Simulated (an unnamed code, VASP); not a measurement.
**FeNi (Tetrataenite): VASP beside the unnamed code**

Wanted: the spread between two codes on one cell, functional and k mesh. The cell comes out of the VASP series on this material, whose earlier steps may have relaxed, scaled or displaced it; both programs get it as it stands.

Main program and level: unnamed code; plane waves, with VASP 6.6.1 beside it; relaxation of cell and atoms at PBEsol.

## 1. The starting structure

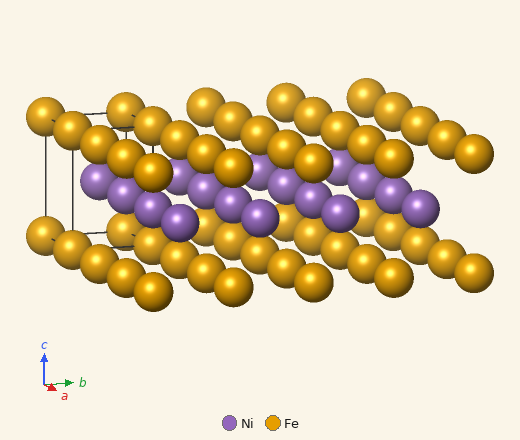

The cell as given, slightly off an axis (nickel purple, iron orange). 4×4×1 cells are drawn. Some periodic images of atoms are drawn too.

## 2. The unnamed code: relaxation of cell and atoms, PBEsol

The unnamed code runs on its default PAW (the set named soft_2) files.

The relaxed volume is the usual yardstick between codes: its relative difference is about their pressure difference at one cell divided by the bulk modulus.

The input, input.yaml:

```yaml
crystal:
  lattice:
    - [2.4673595699, 0.0, 0.0]
    - [0.0, 2.4673595699, 0.0]
    - [0.0, 0.0, 3.5330452222]
  atoms:
    - { symbol: Ni, position: [0.5, 0.5, 0.5], spin: 1.0 }
    - { symbol: Fe, position: [0.0, 0.0, 0.0], spin: 3.0 }
hamiltonian:
  xc: pbesol
  pseudopotentials: { kind: paw }
magnetization:
  spin_polarized: true
kpoints:
  mp_grid: { grid: [18, 18, 12] }
scf:
  occupations: { method: methfessel_paxton, width: 0.15 }
relax:
  f_tol: 0.01
  max_steps: 60
  cell: { stress_tol: 0.05 }
output:
  forces: true
  stress: true
```

The run is started by

```sh
dft run input.yaml --threads 4 --pin off --max-ram 9216MiB --backend cpu --events-out ev --progress --plain --runs-dir out
```

Numbers of over 12 decimals in the logs are rounded to 6 here.

The log of the run:

```text
Engine: dft, aarch64-unknown-linux-gnu
Pseudopotentials: kind: paw
Pseudopotential: Ni, paw, valence charge 18, recommended cutoff 420 eV (normal), Ni.paw
Pseudopotential: Fe, paw, valence charge 16, recommended cutoff 420 eV (normal), Fe.paw
Functional definition: PBEsol
  exchange = pbesol_x
  correlation = pbesol_c
Crystal: 2 atoms, lattice volume = 21.509 Å³
Basis set: ecut = 420 eV, 395 PW (Γ), exchange–correlation on 36×36×48 points (8 copies of the dense FFT grid, shifted against one another)
Bands: 23, of which v1, the nominal top of the filled ones, is band 17 counted from 1 (16 counted from 0)
Symmetry: 16 space group operations
Space group: P4/mmm (ITA 123), of the structure as read, at distance tolerance 2.8e-5 Å
Magnetic group: BNS 123.339 (UNI 999), of the structure as read, at distance tolerance 2.8e-5 Å
k-points: 385 of 3888
Non-local potential: Ni, projectors of the file, l = 0: 3, l = 1: 2, l = 2: 3, l = 3: 1
Non-local potential: Fe, projectors of the file, l = 0: 3, l = 1: 2, l = 2: 3, l = 3: 1
PAW form: soft (Blöchl's): semilocal exchange-correlation on the pseudo side does not see the compensation charge
PAW frozen core: Ni, regenerated for the run's functional, and the local potential with it (the file was generated under x = pbe(κ = 0.804, μ = 0.219515), c = pbe(β = 0.066725))
PAW frozen core: Fe, regenerated for the run's functional, and the local potential with it (the file was generated under x = pbe(κ = 0.804, μ = 0.219515), c = pbe(β = 0.066725))
PAW one-centre angular grid: Ni, 590 points (default); XC on 64 Gauss nodes
PAW one-centre angular grid: Fe, 590 points (default); XC on 64 Gauss nodes
Initial density: superposition of atomic densities (chi_scale 0.1, normalization cell)
Starting moments: Σ|m| = 4 μB on 2 of 2 sites
Initial wavefunctions: pseudopotential atomic-orbital guess
Functional: x = pbesol(κ = 0.804, μ = 0.123457), c = pbesol(β = 0.046)
SCF iter   1: F=—  HF=-10253.324161 eV  |F-HF|=—  |Δ(HF+E_count)|=         —  Δρ=7.80e-2 (↑6.53e-2 ↓7.80e-2)  dr2=2.55e0  dr2_m=8.01e-2  M=3.456 μB ∫|m|=3.597 μB  β_m=0.30  ethr=3.10e-3  ⟨swp⟩=4.6  Hψ=63486  notcnv=0
Mixer restart at iter 1: flushing history
preconditioner: auto → none  [metal: Δε(μ)=0.007 eV  Ē_g=9.330 eV  σ=0.150 eV  W_gap=0.03  n_scr=6 (ndim 8)  ℏωp=34.0 eV  f_vac=0.000  D(μ)=1.61/eV (n_scr^D=20)  sad-step TF]
SCF iter   2: F=—  HF=-10252.515870 eV  |F-HF|=—  |Δ(HF+E_count)|=   8.08e-1  Δρ=3.20e-2 (↑1.94e-2 ↓3.20e-2)  dr2=3.04e-1  dr2_m=4.01e-2  M=3.442 μB ∫|m|=3.608 μB  β_m=0.33  ethr=3.10e-3  ⟨swp⟩=2.5  Hψ=33011  notcnv=0  defer=922
SCF iter   3: F=—  HF=-10253.069903 eV  |F-HF|=—  |Δ(HF+E_count)|=   5.54e-1  Δρ=1.98e-2 (↑1.98e-2 ↓1.53e-2)  dr2=1.36e-1  dr2_m=2.29e-2  M=3.401 μB ∫|m|=3.596 μB  β_m=0.31  ethr=8.93e-4  ⟨swp⟩=2.3  Hψ=29000  notcnv=0  defer=922
SCF iter   4: F=—  HF=-10253.312722 eV  |F-HF|=—  |Δ(HF+E_count)|=         —  Δρ=2.61e-2 (↑1.08e-2 ↓2.61e-2)  dr2=8.10e-2  dr2_m=4.46e-2  M=3.241 μB ∫|m|=3.431 μB  β_m=0.31  ethr=3.99e-4  ⟨swp⟩=2.2  Hψ=30601  notcnv=0  defer=889
Mixer restart at iter 4: flushing history
SCF iter   5: F=—  HF=-10253.586198 eV  |F-HF|=—  |Δ(HF+E_count)|=   2.73e-1  Δρ=1.18e-2 (↑1.09e-2 ↓1.18e-2)  dr2=3.46e-2  dr2_m=1.61e-2  M=3.235 μB ∫|m|=3.438 μB  β_m=0.32  ethr=2.38e-4  ⟨swp⟩=2.0  Hψ=28931  notcnv=0  defer=886
SCF iter   6: F=—  HF=-10253.716890 eV  |F-HF|=—  |Δ(HF+E_count)|=   1.31e-1  Δρ=1.91e-2 (↑7.05e-3 ↓1.91e-2)  dr2=6.49e-2  dr2_m=1.83e-2  M=3.203 μB ∫|m|=3.413 μB  β_m=0.09  ethr=1.02e-4  ⟨swp⟩=2.6  Hψ=33899  notcnv=0  defer=848
SCF iter   7: F=—  HF=-10253.784039 eV  |F-HF|=—  |Δ(HF+E_count)|=   6.71e-2  Δρ=9.93e-3 (↑4.66e-3 ↓9.93e-3)  dr2=6.22e-3  dr2_m=9.24e-3  M=3.202 μB ∫|m|=3.417 μB  β_m=0.26  ethr=1.02e-4  ⟨swp⟩=2.1  Hψ=27561  notcnv=0  defer=838
SCF iter   8: F=—  HF=-10253.911632 eV  |F-HF|=—  |Δ(HF+E_count)|=   1.28e-1  Δρ=3.93e-3 (↑2.39e-3 ↓3.93e-3)  dr2=1.78e-3  dr2_m=1.49e-3  M=3.179 μB ∫|m|=3.407 μB  β_m=0.30  ethr=1.83e-5  ⟨swp⟩=2.2  Hψ=31163  notcnv=0  defer=843
SCF iter   9: F=—  HF=-10253.939906 eV  |F-HF|=—  |Δ(HF+E_count)|=   2.83e-2  Δρ=6.09e-4 (↑4.42e-4 ↓6.09e-4)  dr2=9.51e-5  dr2_m=1.59e-5  M=3.155 μB ∫|m|=3.394 μB  β_m=0.29  ethr=5.24e-6  ⟨swp⟩=2.0  Hψ=36010  notcnv=0  defer=839
SCF iter  10: F=—  HF=-10253.940133 eV  |F-HF|=—  |Δ(HF+E_count)|=   2.27e-4  Δρ=2.65e-4 (↑2.12e-4 ↓2.65e-4)  dr2=3.49e-6  dr2_m=8.45e-6  M=3.156 μB ∫|m|=3.394 μB  β_m=0.65  ethr=2.80e-7  ⟨swp⟩=2.0  Hψ=25960  notcnv=0  defer=835
SCF iter  11: F=—  HF=-10253.933363 eV  |F-HF|=—  |Δ(HF+E_count)|=         —  Δρ=3.22e-4 (↑7.52e-5 ↓3.22e-4)  dr2=2.08e-5  dr2_m=4.14e-6  M=3.157 μB ∫|m|=3.395 μB  β_m=0.65  ethr=1.03e-8  ⟨swp⟩=2.0  Hψ=29878  notcnv=0  defer=835
Mixer restart at iter 11: flushing history
iteration 11: the input's own smearing fills from here on; a Gaussian of 0.15 eV has filled iterations ahead of it
SCF iter  12: F=—  HF=-10253.933417 eV  |F-HF|=—  |Δ(HF+E_count)|=   5.37e-5  S|Δr|=    0.00e0  Δρ=1.41e-3 (↑6.92e-4 ↓1.41e-3)  dr2=8.22e-4  dr2_m=2.63e-5  M=3.156 μB ∫|m|=3.395 μB  β_m=0.38  ethr=1.03e-8  ⟨swp⟩=2.4  Hψ=31360  notcnv=0  defer=835  recentre
SCF iter  13: F=—  HF=-10253.933367 eV  |F-HF|=—  |Δ(HF+E_count)|=   5.05e-5  S|Δr|=    0.00e0  Δρ=4.76e-4 (↑2.02e-4 ↓4.76e-4)  dr2=8.24e-5  dr2_m=6.40e-6  M=3.157 μB ∫|m|=3.396 μB  β_m=0.27  ethr=1.03e-8  ⟨swp⟩=2.4  Hψ=31366  notcnv=0  defer=835
SCF iter  14: F=—  HF=-10253.933361 eV  |F-HF|=—  |Δ(HF+E_count)|=   5.14e-6  S|Δr|=    0.00e0  Δρ=9.63e-5 (↑3.36e-5 ↓9.63e-5)  dr2=7.26e-7  dr2_m=7.37e-7  M=3.157 μB ∫|m|=3.396 μB  β_m=0.34  ethr=1.03e-8  ⟨swp⟩=2.1  Hψ=23988  notcnv=0  defer=835
SCF iter  15: F=—  HF=-10253.933362 eV  |F-HF|=—  |Δ(HF+E_count)|=   1.24e-7  S|Δr|=    0.00e0  Δρ=2.06e-5 (↑1.66e-5 ↓2.06e-5)  dr2=4.40e-8  dr2_m=5.20e-8  M=3.157 μB ∫|m|=3.396 μB  β_m=0.49  ethr=2.94e-10  ⟨swp⟩=3.0  Hψ=65414  notcnv=0
SCF iter  16: F=-10253.933362 eV  HF=-10253.933362 eV  |F-HF|=2.13e-9  |Δ(HF+E_count)|=   6.57e-9  S|Δr|=    0.00e0  Δρ=5.82e-6 (↑5.82e-6 ↓4.25e-6)  dr2=4.88e-9  dr2_m=3.05e-9  M=3.157 μB ∫|m|=3.396 μB  ethr=1.29e-10  ⟨swp⟩=3.6  Hψ=48773  notcnv=0
SCF 1 converged in 16 iterations: F = -10253.933362 eV  dr2 = 4.88e-9
  greatest PAW one-centre occupation: 1.002 electrons in one spin orbital (limit 2), on the Fe atom at site 1 (counted from 0), in its partial waves of l = 1
relax step   1: F+E_penalty+E_count = -10253.93336158 eV  Δ(F+E_penalty+E_count) = +0.000e0 eV  max|allowed force component| = 2.869e-29 eV/Å  Δτ_max = 0.0000 Å  P = +0.115 GPa  Ω = 21.509 Å³  (16 SCF iters, dr2 threshold 1.00e-7 eV, accepted)
[...]
relax step   2: F+E_penalty+E_count = -10253.93336187 eV  Δ(F+E_penalty+E_count) = -2.877e-7 eV  max|allowed force component| = 4.871e-29 eV/Å  Δτ_max = 0.0000 Å  P = +0.055 GPa  Ω = 21.515 Å³  energy of the carried Pulay correction = -3.157e-6 eV  (5 SCF iters, dr2 threshold 5.21e-8 eV, accepted)
[...]
relax step   3: F+E_penalty+E_count = -10253.93336005 eV  Δ(F+E_penalty+E_count) = +1.815e-6 eV  max|allowed force component| = 3.353e-30 eV/Å  Δτ_max = 0.0000 Å  P = +0.000 GPa  Ω = 21.520 Å³  energy of the carried Pulay correction = -6.047e-6 eV  (5 SCF iters, dr2 threshold 1.25e-8 eV, accepted)
[...]
relax step   4: F+E_penalty+E_count = -10253.93336421 eV  Δ(F+E_penalty+E_count) = -4.156e-6 eV  max|allowed force component| = 9.171e-30 eV/Å  Δτ_max = 0.0000 Å  P = +0.001 GPa  Ω = 21.520 Å³  stress off target by 2.78e-3 GPa  SCF on the basis re-selected at this cell (its energy is not comparable with the rows above)  (8 SCF iters)
basis re-selected at this cell: Δ(F+E_penalty+E_count) = -4.156e-6 eV, ΔP = +0.001 GPa vs the last step (what re-selecting the basis moved, of the pressure what is left beyond the Pulay correction that the steps carried, after the strain that the cell walked since its last selection, with what the two solves' SCF thresholds leave and, on support functions, any second-order correction that the steps lacked; it is no m [...]
SCF converged after 8 iterations
Stability not checked: this state was not tested for a lower state beside it, because cold or Methfessel-Paxton smearing, or corrected tetrahedra, fill the levels in a way that the test cannot read (fill_not_monotonic; see scf.lower_state_search)
Magnetization: 3.1577 μB (18.5788 up, 15.4212 down)
Absolute magnetization: 3.3975 μB (∫|ρ↑−ρ↓|, with the PAW one-centre terms)
Spin contamination: 0.0667 ħ² per cell (⟨S²⟩ above its minimum at these occupations)
Per-site moments (μB) at R_I (Å): [(0.683270, 1.017895), (2.537637, 1.017895)]
Free energy (F): -10253.933364 eV
Harris-Foulkes:  -10253.933364 eV  (|F-HF|=1.82e-12)
Internal energy: -10253.934073 eV  (E = F + TS)
E sigma→0 (E₀):  -10253.933542 eV
Entropy (-TS):   0.000709 eV (0.355 meV/atom)
Fermi energy:    19.069909 eV
--- Per-component energies (eV) ---
  E_band       = -474.649023
  E_kinetic    = 634.016432
  E_local      = -5434.394436  (includes V_loc(G=0)·N_el)
  E_nonlocal   = 855.437608
  E_hartree    = 2275.317833
  E_xc         = -202.313627
  E_vxc        = -261.710666  (∫ρ·V_xc dr)
  E_paw        = -2928.807227  (= ΣΔE_a)
  E_vpaw       = -818.634779  (= ΣTr[D̂ρ^β])
  E_aug_tail   = 0.001293  (compensation charges beyond the density's cutoff)
  E_ewald      = -5453.568441
  E_core_change = 0.376491  (= ΣΔE_core)
  E_smearing   = 0.000709  (= −TS)
  E_closure    = 0.000000  (closes the sum)
  Σ components = -10253.933364   (vs F -10253.933364, Δ=0.00e0)
--- Forces (eV/Å), atoms counted from 1 ---
  atom   1  Ni     0.00000000     0.00000000     0.00000000
  atom   2  Fe     0.00000000    -0.00000000     0.00000000
  max |Σ_I F_I| component: 1.95e-29 eV/Å
--- Stress (GPa, compression-positive) ---
        0.000273       0.000000       0.000000
        0.000000       0.000273       0.000000
        0.000000       0.000000       0.002777
  P = ⅓ Tr σ = 0.0011 GPa (0.011 kbar)
--- Relaxed structure (3 steps of the walk, 3 accepted, 1 SCFs on fresh bases) ---
  F+E_penalty+E_count = -10253.93336421 eV   max|allowed force component| = 9.171e-30 eV/Å   (the final SCF, on the basis selected at the relaxed cell)
  cell:  # Å, volume = 21.5201 Å³
    - [2.467624, 0, 0.0]
    - [0, 2.467624, 0.0]
    - [0.0, 0.0, 3.534155]
  atoms:
    - { symbol: Ni, position: [0.5, 0.5, 0.5] }
    - { symbol: Fe, position: [0.0, 0, 0.0] }
```

It took 28 s on 4 threads of Arm Neoverse V1, shared host; peak memory 0.59 GiB; 1.7 min of CPU time.

(Part 1 of 2 ends here.)

[Lines on the potential files, build, host, timing and source positions are cut from VASP's logs without a mark.]

[Logs are printed without paths, hosts, clocks, repeated set-up lines and the standing remarks that a program may print on its own settings, such as how far it seeks lower states.]

[Hosts, paths, dates, database ids (printed as entryN), source tags and the programs' standing remarks are cut or masked in the printed files.]
